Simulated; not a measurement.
# How long are the bonds of Mg₀.₀₄₇Cd₀.₉₅₃Te?

A zinc-blende alloy, Mg₀.₀₄₇Cd₀.₉₅₃Te, in a cell of 128 atoms, relaxed to a mean lattice constant of 6.614 Å. Calculated with the PBE functional (a plane-wave cutoff of 420 eV and 2 × 2 × 1 k-points). The mixed sites were filled with the most evenly mixed of several hundred random fillings, and cell and atoms were relaxed.

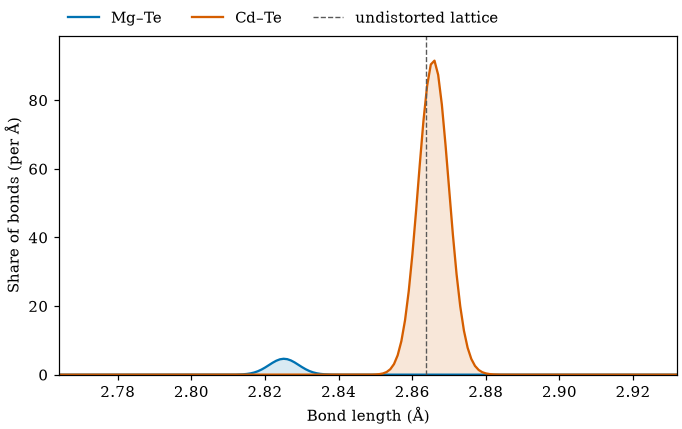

Mg–Te bonds average 2.825 Å and Cd–Te bonds 2.866 Å. On the undistorted lattice of this size all of them would measure 2.864 Å (dashed). X-ray diffraction sees that mean lattice; the bonds keep much of their own lengths by bending the angles. The curves are smoothed by 0.004 Å.

Measured cost: 24 s on 1 × NVIDIA GB200 with 32 threads of Arm Neoverse V2, shared host (cell relaxation, PBE, Mg3Cd61Te64, 128 atoms, k-mesh 2×2×1, cutoff 420 eV).
